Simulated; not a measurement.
**YbGa$_{2}$Pd: single-point calculation**

System: YbGa$_{2}$Pd (Cmcm, 8 atoms in the cell).
Method: DFT, PBEsol, plane waves, PAW, Ueff = 6 eV on Yb f, no spin polarisation.

The structure derives from a Materials Project entry.

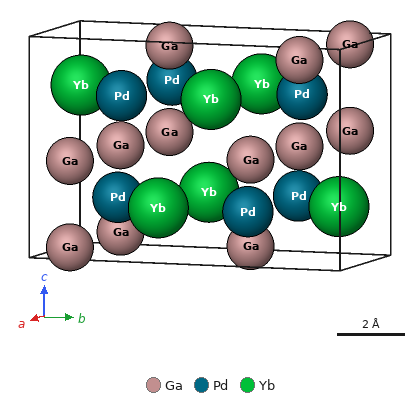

**Figure 1.** The input geometry (spheres-only view of the cell 2 times as large as that of the calculation, set on its symmetry axes, seen slightly off an axis). An atom can appear more than once, as a periodic image.

### Input
```yaml
crystal:
  lattice:
    - [2.1799700637, -4.9431394157, 0.0]
    - [2.1799700637, 4.9431394157, 0.0]
    - [0.0, 0.0, 6.6498985058]
  atoms:
    - { symbol: Ga, position: [0.8695050178, 0.1304949822, 0.0547398767] }
    - { symbol: Ga, position: [0.1304949822, 0.8695050178, 0.5547398767] }
    - { symbol: Ga, position: [0.1304949822, 0.8695050178, 0.9452601233] }
    - { symbol: Ga, position: [0.8695050178, 0.1304949822, 0.4452601233] }
    - { symbol: Pd, position: [0.2965279232, 0.7034720768, 0.25] }
    - { symbol: Pd, position: [0.7034720768, 0.2965279232, 0.75] }
    - { symbol: Yb, position: [0.5848893145, 0.4151106855, 0.25] }
    - { symbol: Yb, position: [0.4151106855, 0.5848893145, 0.75] }
basis:
  ecutwfc: 420
kpoints:
  mp_grid: { grid: [3, 3, 2] }
hamiltonian:
  xc: pbesol
  hubbard: { sites: [{ species: Yb, l: f, u_eff: 6.0 }], double_counting: amf }
scf:
  occupations: { method: gaussian, width: 0.05 }
output:
  forces: true
  eigenvalues: true
  stress: true
```

Command:
```bash
dft run input.yaml --threads 8 --pin off --max-ram 14336MiB --backend cpu --events-out ev --progress --plain --runs-dir out
```

### Log
```
Ga: projections on atomic orbitals take those of the free atom [Ar] 3d10 4s2 4p1, of charge +0.00 (hamiltonian.pseudopotentials.projection_atoms); the dataset's partial waves leave at most 1.1e-6 of an orbital's norm unspanned inside its sphere
Pd: projections on atomic orbitals take those of the free atom [Ar 3d10] 4s2 4p6 4d10, of charge +0.00 (hamiltonian.pseudopotentials.projection_atoms); the dataset's partial waves leave at most 1.0e-5 of an orbital's norm unspanned inside its sphere
Yb: projections on atomic orbitals take those of the free atom [Kr 4d10] 4f14 5s2 5p6 5d0 6s2, of charge +0.00 (hamiltonian.pseudopotentials.projection_atoms); the dataset's partial waves leave at most 1.5e-4 of an orbital's norm unspanned inside its sphere
Engine: dft, aarch64-unknown-linux-gnu
Pseudopotentials: kind: paw
Pseudopotential: Ga, paw, valence charge 13, recommended cutoff 420 eV (normal), Ga.paw
Pseudopotential: Pd, paw, valence charge 18, recommended cutoff 420 eV (normal), Pd.paw
Pseudopotential: Yb, paw, valence charge 24, recommended cutoff 420 eV (normal), Yb.paw
Functional definition: PBEsol
  exchange = pbesol_x
  correlation = pbesol_c
Crystal: 8 atoms, lattice volume = 143.317 Å³
Basis set: ecut = 420 eV, 2797 PW (Γ), exchange–correlation on 80×80×90 points (8 copies of the dense FFT grid, shifted against one another)
Bands: 82, of which v1, the nominal top of the filled ones, is band 68 counted from 1 (67 counted from 0)
Symmetry: 8 space group operations
Space group: Cmcm (ITA 63), of the structure as read, at distance tolerance 5.2e-5 Å
k-points: 8 of 18
Non-local potential: Ga, projectors of the file, l = 0: 2, l = 1: 2, l = 2: 3, l = 3: 1
Non-local potential: Pd, projectors of the file, l = 0: 2, l = 1: 2, l = 2: 2, l = 3: 1
Non-local potential: Yb, projectors of the file, l = 0: 3, l = 1: 2, l = 2: 2, l = 3: 3
PAW form: soft (Blöchl's): semilocal exchange-correlation on the pseudo side does not see the compensation charge
PAW frozen core: Ga, regenerated for the run's functional, and the local potential with it (the file was generated under x = pbe(κ = 0.804, μ = 0.2195149727645171), c = pbe(β = 0.06672455060314922))
PAW frozen core: Pd, regenerated for the run's functional, and the local potential with it (the file was generated under x = pbe(κ = 0.804, μ = 0.2195149727645171), c = pbe(β = 0.06672455060314922))
PAW frozen core: Yb, regenerated for the run's functional, and the local potential with it (the file was generated under x = pbe(κ = 0.804, μ = 0.2195149727645171), c = pbe(β = 0.06672455060314922))
PAW one-centre angular grid: Ga, 590 points (default); XC on 64 Gauss nodes
PAW one-centre angular grid: Pd, 590 points (default); XC on 64 Gauss nodes
PAW one-centre angular grid: Yb, 590 points (default); XC on 64 Gauss nodes
Initial density: superposition of atomic densities (chi_scale 0.1, normalization cell, long waves of neutral atoms under a Hubbard term (reshape's long-wave potential 0.01 eV rms, cloud 2.61 Å wide))
Initial wavefunctions: pseudopotential atomic-orbital guess
Functional: x = pbesol(κ = 0.804, μ = 0.12345679012345678), c = pbesol(β = 0.046)
SCF iter   1: F=—  HF=-56165.043532 eV  |F-HF|=—  |Δ(HF+E_count)|=         —  Δρ=2.75e-1  dr2=1.93e2  ethr=3.10e-3  ⟨swp⟩=5.2  Hψ=2372  notcnv=0  defer=1
preconditioner: auto → Resta (q_TF=auto, 2.705 Å⁻¹)  ε∞=7.9  [insulator: Δε(μ)=0.111 eV  Ē_g=12.723 eV  σ=0.050 eV  W_gap=0.58  n_scr=48 (ndim 8)  ℏωp=33.4 eV  f_vac=0.000  D(μ)=13.87/eV (n_scr^D=176)  ε∞_Penn≈7.9]
SCF iter   2: F=—  HF=-56170.974458 eV  |F-HF|=—  |Δ(HF+E_count)|=    5.93e0  Δρ=6.50e-1  dr2=6.09e2  ethr=3.10e-3  ⟨swp⟩=5.0  Hψ=2126  notcnv=0  defer=42  recentre
preconditioner: auto → Kerker (q_TF=auto, 2.705 Å⁻¹)  [metal: Δε(μ)=0.005 eV  Ē_g=12.802 eV  σ=0.050 eV  W_gap=0.06  n_scr=48 (ndim 8)  ℏωp=33.4 eV  f_vac=0.000  D(μ)=118.42/eV (n_scr^D=4454)]
SCF iter   3: F=—  HF=-56156.422175 eV  |F-HF|=—  |Δ(HF+E_count)|=    1.46e1  Δρ=1.52e-1  dr2=4.28e1  ethr=3.10e-3  ⟨swp⟩=4.2  Hψ=1834  notcnv=0  defer=32
SCF iter   4: F=—  HF=-56149.175489 eV  |F-HF|=—  |Δ(HF+E_count)|=    7.25e0  Δρ=1.04e-1  dr2=1.19e1  ethr=3.10e-3  ⟨swp⟩=3.0  Hψ=1380  notcnv=0  defer=57
SCF iter   5: F=—  HF=-56145.250276 eV  |F-HF|=—  |Δ(HF+E_count)|=    3.93e0  Δρ=5.29e-2  dr2=3.13e0  ethr=3.10e-3  ⟨swp⟩=3.0  Hψ=1403  notcnv=0  defer=58
SCF iter   6: F=—  HF=-56145.146946 eV  |F-HF|=—  |Δ(HF+E_count)|=   1.03e-1  Δρ=3.84e-2  dr2=1.88e0  ethr=2.30e-3  ⟨swp⟩=1.9  Hψ=860  notcnv=0  defer=58
SCF iter   7: F=—  HF=-56144.950445 eV  |F-HF|=—  |Δ(HF+E_count)|=   1.97e-1  Δρ=7.32e-3  dr2=7.61e-2  ethr=1.38e-3  ⟨swp⟩=2.1  Hψ=782  notcnv=0  defer=58
SCF iter   8: F=—  HF=-56144.965285 eV  |F-HF|=—  |Δ(HF+E_count)|=   1.48e-2  Δρ=1.47e-2  dr2=3.23e-1  ethr=5.59e-5  ⟨swp⟩=2.0  Hψ=1250  notcnv=0  defer=58
SCF iter   9: F=—  HF=-56144.968116 eV  |F-HF|=—  |Δ(HF+E_count)|=   2.83e-3  Δρ=1.07e-2  dr2=1.58e-1  ethr=5.59e-5  ⟨swp⟩=2.1  Hψ=912  notcnv=0  defer=58
SCF iter  10: F=—  HF=-56144.963442 eV  |F-HF|=—  |Δ(HF+E_count)|=   4.67e-3  Δρ=2.84e-3  dr2=6.99e-3  ethr=5.59e-5  ⟨swp⟩=3.0  Hψ=1338  notcnv=0  defer=55
SCF iter  11: F=—  HF=-56144.961868 eV  |F-HF|=—  |Δ(HF+E_count)|=   1.57e-3  Δρ=1.88e-3  dr2=4.68e-3  ethr=5.14e-6  ⟨swp⟩=2.8  Hψ=1530  notcnv=0  defer=55
SCF iter  12: F=—  HF=-56144.961636 eV  |F-HF|=—  |Δ(HF+E_count)|=   2.33e-4  Δρ=1.47e-3  dr2=3.10e-3  ethr=3.44e-6  ⟨swp⟩=2.0  Hψ=864  notcnv=0  defer=55
SCF iter  13: F=—  HF=-56144.961472 eV  |F-HF|=—  |Δ(HF+E_count)|=   1.64e-4  Δρ=3.53e-4  dr2=1.38e-4  ethr=2.28e-6  ⟨swp⟩=1.5  Hψ=610  notcnv=0  defer=55
SCF iter  14: F=—  HF=-56144.961541 eV  |F-HF|=—  |Δ(HF+E_count)|=   6.89e-5  Δρ=1.76e-4  dr2=4.72e-5  ethr=1.02e-7  ⟨swp⟩=3.0  Hψ=1569  notcnv=0  defer=55
SCF iter  15: F=—  HF=-56144.961639 eV  |F-HF|=—  |Δ(HF+E_count)|=   9.84e-5  Δρ=3.67e-4  dr2=1.83e-4  ethr=3.47e-8  ⟨swp⟩=2.0  Hψ=1125  notcnv=0  defer=55  recentre
SCF iter  16: F=—  HF=-56144.961640 eV  |F-HF|=—  |Δ(HF+E_count)|=   2.48e-7  Δρ=2.25e-4  dr2=6.81e-5  ethr=3.47e-8  ⟨swp⟩=2.0  Hψ=767  notcnv=0  defer=55
SCF iter  17: F=—  HF=-56144.961640 eV  |F-HF|=—  |Δ(HF+E_count)|=   3.04e-7  Δρ=2.11e-5  dr2=4.65e-7  ethr=3.47e-8  ⟨swp⟩=2.0  Hψ=1134  notcnv=0  defer=55
SCF iter  18: F=-56144.961640 eV  HF=-56144.961641 eV  |F-HF|=4.28e-8  |Δ(HF+E_count)|=   4.73e-7  Δρ=7.40e-6  dr2=8.49e-8  ethr=7.35e-11  ⟨swp⟩=12.0  Hψ=4663  notcnv=0
SCF 1 converged in 18 iterations: F = -56144.961640 eV  dr2 = 8.49e-8
  greatest PAW one-centre occupation: 0.999 electrons in one spin orbital (limit 2), on the Pd atom at site 5 (counted from 0), in its partial waves of l = 0
```

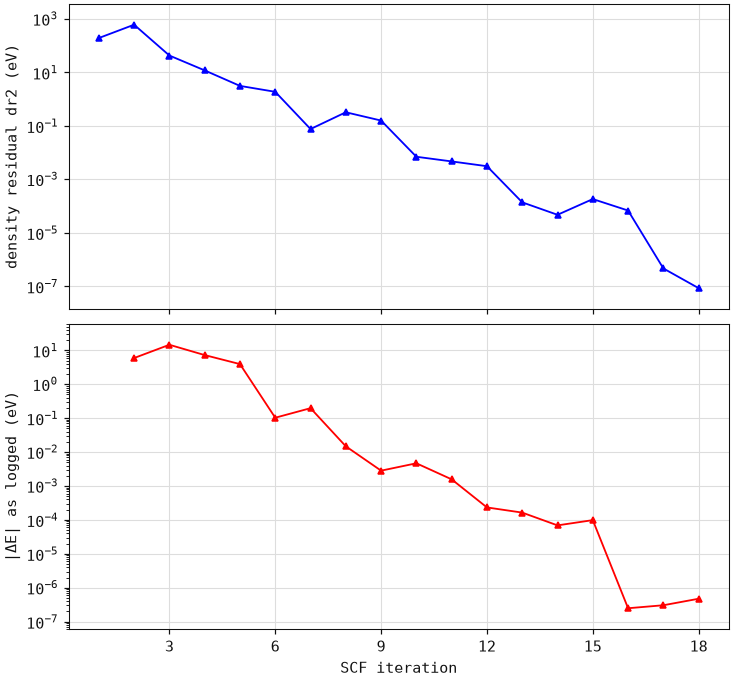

**Figure 2.** Convergence of the self-consistent field: density residual dr2 and size of the energy change against the SCF iteration. The residual falls unevenly and jumps up by a factor of two or more 3 times on the way down.

```
SCF converged after 18 iterations
Free energy (F): -56144.961640 eV
Harris-Foulkes:  -56144.961641 eV  (|F-HF|=4.28e-8)
Internal energy: -56144.946251 eV  (E = F + TS)
E sigma→0 (E₀):  -56144.953946 eV
Entropy (-TS):   -0.015389 eV (-1.924 meV/atom)
Fermi energy:    14.681288 eV
--- Per-component energies (eV) ---
  E_band       = -167.344437
  E_kinetic    = 2220.173212
  E_local      = -21658.153132  (includes V_loc(G=0)·N_el)
  E_nonlocal   = 3217.266120
  E_hartree    = 9585.977590
  E_xc         = -945.825209
  E_vxc        = -1076.319727  (∫ρ·V_xc dr)
  E_hubbard    = -0.084365  (on-site DFT+U / exact-exchange correction)
  E_vhub       = -0.168652  (the Hubbard potential's part of the band-sum identity)
  E_paw        = -29620.586249  (= ΣΔE_a)
  E_vpaw       = -2042.069642  (= ΣTr[D̂ρ^β])
  E_aug_tail   = -0.000137  (compensation charges beyond the density's cutoff)
  E_ewald      = -18950.029429
  E_core_change = 6.315348  (= ΣΔE_core)
  E_smearing   = -0.015389  (= −TS)
  E_closure    = -0.000000  (closes the sum)
  Σ components = -56144.961640   (vs F -56144.961640, Δ=0.00e0)
DFT+U double counting: amf (around mean field; hamiltonian.hubbard.double_counting)
--- Forces (eV/Å), atoms counted from 1 ---
  atom   1  Ga     0.00000000    -0.02942053     0.11585033
  atom   2  Ga     0.00000000     0.02942053     0.11585033
  atom   3  Ga     0.00000000     0.02942053    -0.11585033
  atom   4  Ga     0.00000000    -0.02942053    -0.11585033
  atom   5  Pd     0.00000000     0.05954091     0.00000000
  atom   6  Pd     0.00000000    -0.05954091     0.00000000
  atom   7  Yb     0.00000000    -0.11671305     0.00000000
  atom   8  Yb     0.00000000     0.11671305     0.00000000
  max |Σ_I F_I| component: 1.39e-17 eV/Å
--- Stress (GPa, compression-positive) ---
       -0.739995       0.000000       0.000000
        0.000000      -1.531232       0.000000
        0.000000       0.000000       1.422444
  P = ⅓ Tr σ = -0.2829 GPa (-2.829 kbar)
--- Band table (eV; the first three rows and the last of 8) ---
  k-point 0: bands = ["-70.0951", "-70.0950", "-36.6444", "-36.6390", "-35.8549", "-35.8541", "-35.8497", "-35.8474", "-35.8396", "-35.8394", "-9.1054", "-8.9698", "-8.9560", "-8.9505", "-8.9129", "-8.8881", "-0.0379", "0.0076", "0.0449", "0.0806", "0.0830", "0.0923", "0.0985", "0.1534", "0.1541", "0.1694", "0.1753", "0.1829", "0.1885", "0.2221", "0.2415", "0.2525", "0.2587", "0.2657", "0.3182", "0.3516", "4.8356", "7.7245", "8.1271", "10.2917", "10.3788", "10.4523", "10.6128", "10.8469", "11.0396", "11.1440", "11.4629", "11.4913", "11.8725", "12.7266", "12.8494", "13.6451", "13.7289", "13.8980", "14.0400", "14.0786", "14.1155", "14.1317", "14.1624", "14.1881", "14.2637", "14.3352", "14.3710", "14.3824", "14.4709", "14.4822", "14.5443", "14.8435", "15.3067", "15.3745", "15.5237", "16.5832", "17.1314", "17.4988", "17.9147", "18.0691", "19.3219", "19.5110", "19.8451", "20.1730", "21.1343", "21.2089"]
  k-point 1: bands = ["-70.0950", "-70.0950", "-36.6417", "-36.6417", "-35.8545", "-35.8545", "-35.8485", "-35.8485", "-35.8395", "-35.8395", "-9.0420", "-9.0420", "-8.9602", "-8.9602", "-8.8900", "-8.8900", "-0.0021", "-0.0021", "0.0655", "0.0655", "0.0854", "0.0854", "0.0997", "0.0997", "0.1618", "0.1618", "0.1970", "0.1970", "0.1994", "0.1994", "0.2576", "0.2576", "0.2713", "0.2713", "0.3160", "0.3160", "5.7453", "5.7453", "9.4036", "9.4036", "10.5484", "10.5484", "10.9804", "10.9804", "11.2959", "11.2959", "11.3141", "11.3141", "12.7529", "12.7529", "12.9729", "12.9729", "13.9368", "13.9368", "14.0554", "14.0554", "14.1643", "14.1643", "14.1821", "14.1821", "14.2613", "14.2613", "14.3304", "14.3304", "14.3989", "14.3989", "14.4379", "14.4379", "14.7087", "14.7087", "17.1346", "17.1346", "17.4862", "17.4862", "18.3853", "18.3853", "19.1972", "19.1972", "19.7147", "19.7147", "19.8036", "19.8036"]
  k-point 2: bands = ["-70.0950", "-70.0950", "-36.6458", "-36.6403", "-35.8546", "-35.8542", "-35.8490", "-35.8479", "-35.8384", "-35.8380", "-9.0978", "-9.0052", "-8.9792", "-8.9553", "-8.9133", "-8.8909", "-0.0403", "0.0043", "0.0551", "0.0721", "0.0753", "0.0806", "0.0878", "0.1338", "0.1400", "0.1467", "0.1735", "0.2136", "0.2145", "0.2319", "0.2386", "0.2489", "0.2615", "0.2759", "0.3402", "0.3533", "5.9106", "7.9480", "8.0829", "9.4457", "10.0635", "10.6741", "10.9256", "10.9434", "11.1817", "11.3128", "11.3921", "11.4120", "11.8981", "11.9598", "12.7150", "12.9341", "13.1240", "13.8351", "13.9718", "14.0007", "14.0622", "14.1154", "14.1293", "14.1695", "14.1807", "14.2410", "14.2452", "14.3004", "14.3569", "14.4075", "14.4508", "14.5385", "14.8253", "14.9275", "15.7529", "17.0675", "17.2382", "18.1795", "18.5589", "18.7525", "19.6059", "20.1719", "20.3657", "20.6047", "21.1846", "21.2344"]
  k-point 7: bands = ["-70.0950", "-70.0950", "-36.6451", "-36.6451", "-35.8546", "-35.8546", "-35.8485", "-35.8485", "-35.8357", "-35.8357", "-9.0460", "-9.0460", "-8.9587", "-8.9587", "-8.8967", "-8.8967", "-0.0097", "-0.0097", "0.0482", "0.0482", "0.0865", "0.0865", "0.0948", "0.0948", "0.1081", "0.1081", "0.2114", "0.2114", "0.2424", "0.2424", "0.2664", "0.2664", "0.2797", "0.2797", "0.3227", "0.3227", "6.3464", "6.3464", "8.3392", "8.3392", "10.5929", "10.5929", "10.9074", "10.9074", "11.1320", "11.1320", "11.2475", "11.2475", "11.7526", "11.7526", "13.9585", "13.9585", "14.0027", "14.0027", "14.0919", "14.0919", "14.1584", "14.1584", "14.1939", "14.1939", "14.2210", "14.2210", "14.3810", "14.3810", "14.7106", "14.7106", "14.7225", "14.7225", "15.8689", "15.8689", "16.9654", "16.9654", "17.3562", "17.3562", "18.1910", "18.1910", "19.3366", "19.3366", "20.0660", "20.0660", "20.3589", "20.3589"]
Occupation matrices written to [file]
```

### Key numbers

```csv
quantity,value
outcome,converged
space group (tolerance 0.01 Å),Cmcm (63)
electrons treated,136
free energy,−56144.9616 eV
Fermi energy,14.681 eV
gap on the k-point mesh,none (metallic)
pressure,−0.28 GPa
largest force (length of the vector),0.120 eV/Å
hardware,"8 threads of Arm Neoverse V1, 24 GiB of memory available, shared host"
wall time,2.7 s (CPU time 18 s)
peak memory,0.75 GiB
```

Settings chosen away from the usual ones: hamiltonian.hubbard set to {"sites": [{"species": "Yb", "l": "f", "u_eff": 6.0}], "double_counting": "amf"}; kpoints.mp_grid.grid set to [3, 3, 2] (from [8, 8, 6]). These settings are looser than, or depart from, a standard set-up, so the numbers are not reference values for this system. DFT+U on an f shell has many self-consistent states, and spin–orbit coupling is left out here.
